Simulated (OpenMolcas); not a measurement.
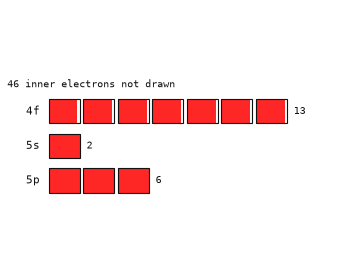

*The outer shells of the leading configuration of the lowest level: a box for each of the 2l + 1 orbitals, shaded by the share of the shell that is filled, with the electron count at the right.*

Multiconfigurational calculation, with input and output: Tm²⁺

- system: Tm²⁺, among 6 point charges of −1 e at 2.79 Å, trigonal antiprism (D3d), axial distortion 0.98, whose field is part of the energies.
- method: state-averaged SS-CASPT2, IPEA shift 0.25, imaginary shift 0.1 hartree, closed shells 5s 5p correlated, active space 13 electrons in the shell 4f, basis ANO-RCC-VDZP, DKH2 scalar Hamiltonian, spin-orbit coupling by RASSI with atomic mean-field integrals (OpenMolcas)

## Results in brief

- outcome: converged
- energy of the lowest spin-free term: −13557.39083 hartree
- energy of the lowest spin-orbit level: −13557.40801 hartree
- CASPT2 correlation energy: −1.0163 hartree
- largest spread among components of a term: 4.2 cm⁻¹
- lowest reference weight: 0.863
- hardware: 1 thread of Intel Xeon @ 2.50GHz (Skylake/Cascade Lake), 64 GiB of memory available, shared host
- wall time: 1.8 s

## Remarks

Caveats: point charges have no covalency.

## Input file
```
&GATEWAY
Coord
1

Tm 0.0 0.0 0.0
Basis=ANO-RCC-VDZP
Group=XYZ
NoMove
AngMom=0.0 0.0 0.0
AMFI
XField
3 Angstrom 0
0.000000 2.246835 1.654035 -1.000000
1.945816 -1.123417 1.654035 -1.000000
1.945816 1.123417 -1.654035 -1.000000
&SEWARD
&RASSCF
FileOrb=start.orb
Symmetry=2
Spin=2
nActEl=13 0 0
Inactive=15 12
Ras2=0 7
CIRoot=7 7 1
SDav=7
CIMx=300
Iter=120 100
PrWF=0.3
OrbListing=Nothing
MaxOrb=0
>>> COPY $Project.JobIph JOB001
&RASSI
NrOfJobIphs=1 7
1 2 3 4 5 6 7
IphNames
JOB001
EJob
SpinOrbit
DIPRint=1.0
SOCoupling=1000.0
Subsets=2
Property=9
'ANGMOM' 1 'ANGMOM' 2 'ANGMOM' 3 'MLTPL  1' 1 'MLTPL  1' 2 'MLTPL  1' 3
'AMFI' 1 'AMFI' 2 'AMFI' 3
SOProperty=3
'ANGMOM' 1 'ANGMOM' 2 'ANGMOM' 3
>>> COPY JOB001 $Project.JobIph
&CASPT2
Multistate=7 1 2 3 4 5 6 7
NoMult
Frozen=14 9
IPEA=0.25
Imaginary=0.1
MaxIter=60
WThr=0.0 0.3 0.05
PrWF=0.5
NoMix
```

The file start.orb holds starting orbitals from an earlier step. A driver script formed the levels outside the program, from RASSI's spin-orbit matrix and the CASPT2 energies (for multi-state variants, the effective Hamiltonian), averaged over the components of each term or state. The log and the time are those of the CASPT2 step.

Command:
```bash
OMP_NUM_THREADS=1 MOLCAS_MEM=2252 MOLCAS_PROJECT=a pymolcas a.inp > a.log  # once for each step of the input, in one work folder
```

## The program's output (extracts)
```
--- CASPT2 ---
Orbital specifications:
      -----------------------

      Symmetry species                           1   2
                                                ag  au
      Frozen orbitals                           14   9
      Inactive orbitals                          1   3
      Active orbitals                            0   7
      Secondary orbitals                        21  13
      Deleted orbitals                           0   0
      Number of basis functions                 36  32
Type of calculation                        SS-CASPT2
      Fock operator                              state-specific
      IPEA shift                                 0.25
      Real shift                                 0.00
      Imaginary shift                            0.10
      The input orbitals will be transformed to quasi-canonical
Reference energy:      -13556.3745182779
      E2 (Non-variational):      -1.0159862163
      Shift correction:          -0.0003245894
      E2 (Variational):          -1.0163108057
      Total energy:          -13557.3908290836
      Residual norm:              0.0000008448
      Reference weight:           0.86299
      Contributions to the CASPT2 correlation energy
      Active & Virtual Only:         -0.5625564204
      One Inactive Excited:          -0.3086191547
      Two Inactive Excited:          -0.1448106412
Reference energy:      -13556.3745182769
      E2 (Non-variational):      -1.0159850223
      Shift correction:          -0.0003253690
      E2 (Variational):          -1.0163103913
      Total energy:          -13557.3908286682
      Residual norm:              0.0000008893
      Reference weight:           0.86299
      Contributions to the CASPT2 correlation energy
      Active & Virtual Only:         -0.5625566541
      One Inactive Excited:          -0.3086175976
      Two Inactive Excited:          -0.1448107705
::    CASPT2 Root  1     Total energy: -13557.39082908
::    CASPT2 Root  2     Total energy: -13557.39082867
::    CASPT2 Root  3     Total energy: -13557.39056863
::    CASPT2 Root  4     Total energy: -13557.39054306
::    CASPT2 Root  5     Total energy: -13557.39056237
::    CASPT2 Root  6     Total energy: -13557.39006800
::    CASPT2 Root  7     Total energy: -13557.38961284
```

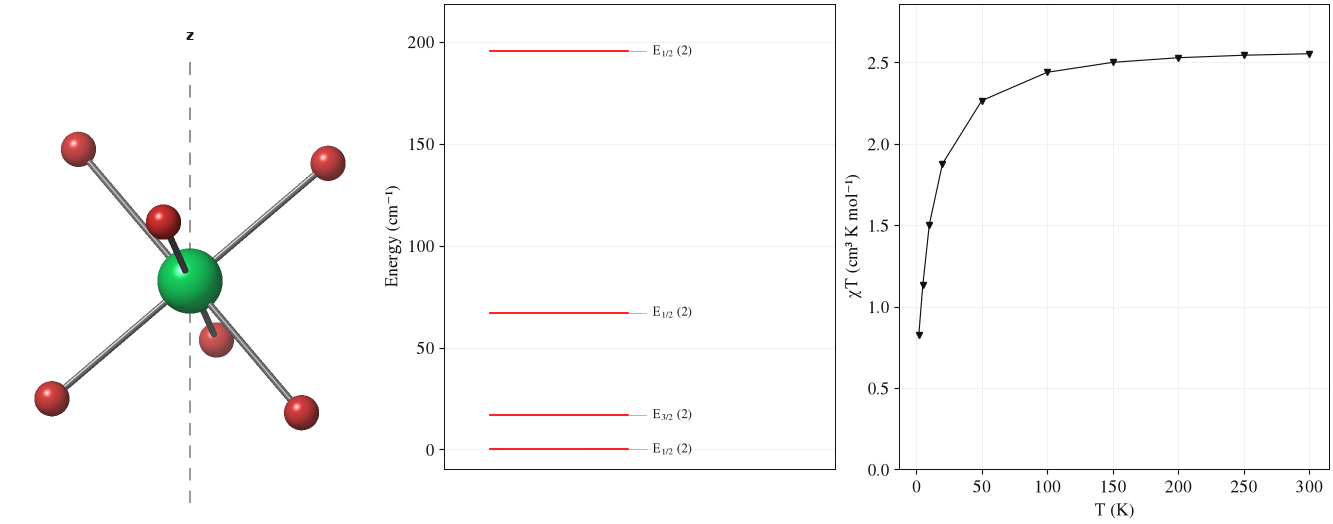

*Tm²⁺ (4f¹³) among 6 point charges of −1 e at 2.79 Å, arranged as: trigonal antiprism (D3d), axial distortion 0.98, with its levels and susceptibility. Labels give the representation in O, Td, D4 or D3 as the site allows (double group for half-integer spin) where it could be assigned and, in brackets, the degeneracy; spin-free states, where drawn, share the zero of the spin-orbit levels. Powder susceptibility by Van Vleck's formula.*

The ground level is E₁/₂, a Kramers doublet, 100 % from states of spin multiplicity 2, effective J = 3.50, with |mJ| = 5/2 the largest share (67 %). Its principal g values are 2.09, 2.09 and 3.34. The next level lies at 17 cm⁻¹ (E₃/₂). The lowest J multiplet spreads over 195 cm⁻¹. χT is 0.828 cm³ K mol⁻¹ at 2 K and 2.55 at 300 K, an effective moment of 4.52 μB.
